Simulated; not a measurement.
## Geometry relaxation, with input and output: AsH3

- system: AsH3
- method: RKS PBE0-D4/def2-TZVP

Figures and captions count atoms from 1; the log counts them from 0 in places.

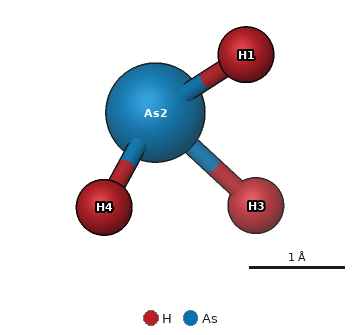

The structure as given in the input (ball-and-stick view, seen at a tilt; atoms are numbered from 1 in the order of the input).

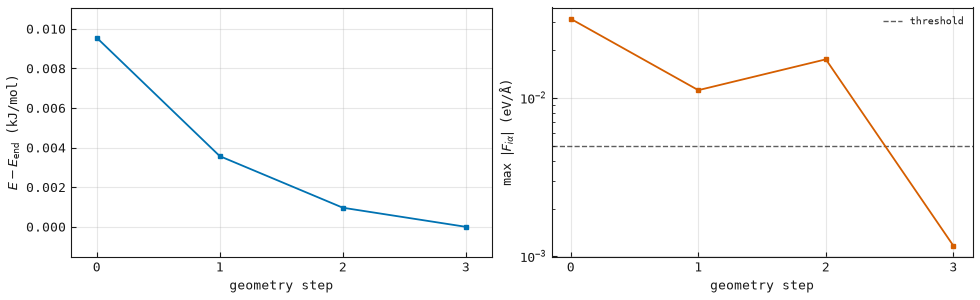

Progress of the relaxation, step by step (the first geometry is step 0 here and step 1 in the log). After 3 geometry steps the energy has fallen by 0.01 kJ/mol. Largest force component: 0.032 eV/Å at the start, 0.0012 eV/Å at the end. No atom moves by more than 0.005 Å after the best rigid fit.

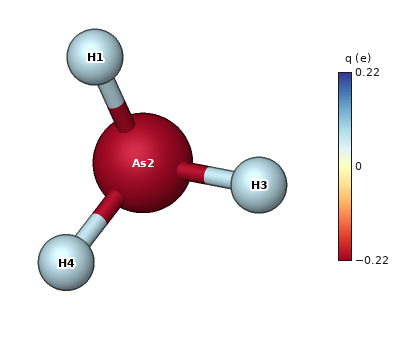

Mulliken charges, as the colour of each atom (ball-and-stick view, seen at a tilt; atoms are numbered from 1 in the order of the input; Mulliken charges depend strongly on the basis). By element: H +0.07 and As −0.21 e.

The input and output of the run follow.

### The input
```yaml
crystal:
  periodic: [false, false, false]
  atoms:
    - {symbol: H, position_ang: [2.565691, -2.403167, 0.003787]}
    - {symbol: As, position_ang: [1.377046, -2.782125, -0.866469]}
    - {symbol: H, position_ang: [1.911079, -1.981318, -2.044390]}
    - {symbol: H, position_ang: [2.058465, -4.056045, -1.346241]}
basis:
  gaussian: {orbitals: def2-TZVP}
hamiltonian: {xc: pbe0, dispersion: d4}
relax: {f_tol: 0.005, max_steps: 200}
```

Command:
```bash
dft run in.yaml --threads 8 --pin off --events-out ev --progress --plain --max-ram 19148MiB
```

### Output
```
Functional definition: PBE0
  name "PBE0"
  cite "Adamo & Barone, J. Chem. Phys. 110, 6158 (1999) doi:10.1063/1.478522"
  cite "Perdew, Burke & Ernzerhof, Phys. Rev. Lett. 77, 3865 (1996) doi:10.1103/PhysRevLett.77.3865"
  parent pbe
  parameter a = 0.25
  parameter kappa = 0.804
  parameter beta = 0.06672455060314922
  exchange = (1 - a)*pbe_x(kappa = kappa, mu = beta*pi^2/3) + a*exact_x
  correlation = pbe_c(beta = beta)
555 factors; their error is unknown
mean field evaluation 1: about -60881.9013 eV, gradient 1.1e1 eV
mean field evaluation 2: about -60882.0541 eV, gradient 5.9e0 eV
mean field evaluation 4: about -60882.0954 eV, gradient 3.2e-1 eV
mean field evaluation 8: about -60882.3439 eV, gradient 1.4e-2 eV
mean field -60882.34387672 eV, -2237.3848699346 hartree, gradient 5.6e-6 eV, S^2 0.000000; 0 other end points of the search recorded, 0 dependent functions left out
the calculation of the forces begins
reference -60882.34389823 eV, -2237.3848707252 hartree; 18, 18 occupied and 48, 48 virtual orbitals, 555 factors
relax step   1: F+E_penalty+E_count = -60882.37095354 eV  Δ(F+E_penalty+E_count) = +0.000e0 eV  max|allowed force component| = 3.152e-2 eV/Å  Δτ_max = 0.0000 Å  (22 SCF iters, accepted)
these checks for a lower state are left out or cut short: starts, cluster_reference, orbital_swaps, neighbouring_geometries, increment
555 factors; their error is unknown
mean field evaluation 16: about -60882.0957 eV, gradient 2.0e-4 eV
mean field -60882.34393141 eV, -2237.3848719444 hartree, gradient 7.8e-6 eV, S^2 0.000000; 0 other end points of the search recorded, 0 dependent functions left out
the calculation of the forces begins
reference -60882.34395293 eV, -2237.3848727352 hartree; 18, 18 occupied and 48, 48 virtual orbitals, 555 factors
relax step   2: F+E_penalty+E_count = -60882.37101551 eV  Δ(F+E_penalty+E_count) = -6.197e-5 eV  max|allowed force component| = 1.118e-2 eV/Å  Δτ_max = 0.0056 Å  (28 SCF iters, accepted)
these checks for a lower state are left out or cut short: starts, cluster_reference, orbital_swaps, neighbouring_geometries, increment
555 factors; their error is unknown
mean field -60882.34396181 eV, -2237.3848730616 hartree, gradient 7.8e-6 eV, S^2 0.000000; 0 other end points of the search recorded, 0 dependent functions left out
the calculation of the forces begins
reference -60882.34398333 eV, -2237.3848738526 hartree; 18, 18 occupied and 48, 48 virtual orbitals, 555 factors
relax step   3: F+E_penalty+E_count = -60882.37104312 eV  Δ(F+E_penalty+E_count) = -2.761e-5 eV  max|allowed force component| = 1.750e-2 eV/Å  Δτ_max = 0.0025 Å  (28 SCF iters, accepted)
these checks for a lower state are left out or cut short: starts, cluster_reference, orbital_swaps, neighbouring_geometries, increment
555 factors; their error is unknown
mean field evaluation 32: about -60882.3440 eV, gradient 6.3e-5 eV
mean field -60882.34397141 eV, -2237.3848734142 hartree, gradient 7.8e-6 eV, S^2 0.000000; 0 other end points of the search recorded, 0 dependent functions left out
the calculation of the forces begins
reference -60882.34399293 eV, -2237.3848742051 hartree; 18, 18 occupied and 48, 48 virtual orbitals, 555 factors
relax step   4: F+E_penalty+E_count = -60882.37105273 eV  Δ(F+E_penalty+E_count) = -9.610e-6 eV  max|allowed force component| = 1.165e-3 eV/Å  Δτ_max = 0.0004 Å  (28 SCF iters, accepted)
555 factors; their error is unknown
mean field -60882.34397141 eV, -2237.3848734142 hartree, gradient 7.8e-6 eV, S^2 0.000000; 1 other end points of the search recorded, 0 dependent functions left out
the calculation of the forces begins
reference -60882.34399293 eV, -2237.3848742051 hartree; 18, 18 occupied and 48, 48 virtual orbitals, 555 factors
Total energy: -60882.37107425 eV, -2237.3858694252 hartree
Atom 0 at     2.566078    -2.404503     0.002232 Å, force    -0.000481    -0.000102    -0.000281 eV/Å
Atom 1 at     1.374403    -2.781983    -0.865531 Å, force     0.001165    -0.000247    -0.000437 eV/Å
Atom 2 at     1.912164    -1.983313    -2.043893 Å, force    -0.000257    -0.000256     0.000455 eV/Å
Atom 3 at     2.059636    -4.052856    -1.346121 Å, force    -0.000427     0.000605     0.000264 eV/Å
Dipole moment:     0.067515    -0.002644    -0.022121 e Å
```

### Trajectory as extended XYZ (Å, eV, eV/Å), 4 frames, from step=1 to step=4
```
4
Properties=species:S:1:pos:R:3:forces:R:3 step=1 energy=-60882.37095
H     2.5657   -2.4032    0.0038    0.0128  -0.0038  -0.0041
As    1.3770   -2.7821   -0.8665   -0.0315  -0.0120   0.0076
H     1.9111   -1.9813   -2.0444    0.0125  -0.0049  -0.0050
H     2.0585   -4.0560   -1.3462    0.0062   0.0207   0.0015
4
Properties=species:S:1:pos:R:3:forces:R:3 step=2 energy=-60882.37102
H     2.5661   -2.4055    0.0011   -0.0003   0.0055   0.0075
As    1.3730   -2.7815   -0.8649    0.0112  -0.0055  -0.0053
H     1.9127   -1.9848   -2.0434   -0.0041   0.0084  -0.0033
H     2.0605   -4.0508   -1.3461   -0.0068  -0.0085   0.0011
4
Properties=species:S:1:pos:R:3:forces:R:3 step=3 energy=-60882.37104
H     2.5663   -2.4044    0.0025   -0.0088  -0.0029  -0.0060
As    1.3741   -2.7820   -0.8654    0.0175   0.0004  -0.0053
H     1.9122   -1.9831   -2.0442   -0.0042  -0.0058   0.0082
H     2.0597   -4.0532   -1.3462   -0.0045   0.0082   0.0031
4
Properties=species:S:1:pos:R:3:forces:R:3 step=4 energy=-60882.37105
H     2.5661   -2.4045    0.0022   -0.0005  -0.0001  -0.0003
As    1.3744   -2.7820   -0.8655    0.0012  -0.0002  -0.0004
H     1.9122   -1.9833   -2.0439   -0.0003  -0.0003   0.0005
H     2.0596   -4.0529   -1.3461   -0.0004   0.0006   0.0003
```

### Key numbers

| quantity | value |
| --- | --- |
| outcome | converged |
| total energy | −60882.3711 eV |
| mean-field energy | −60882.3440 eV |
| dispersion energy | −0.0271 eV |
| SCF solution under orbital rotations | stable |
| largest force (length of the vector) at the end | 0.001 eV/Å |
| dipole moment | 0.34 D |
| hardware | 8 threads of Intel Xeon @ 2.50GHz, 180 GiB of memory available, shared host |
| wall time | 2.5 s (CPU time 11 s) |
| peak memory | 0.56 GiB |
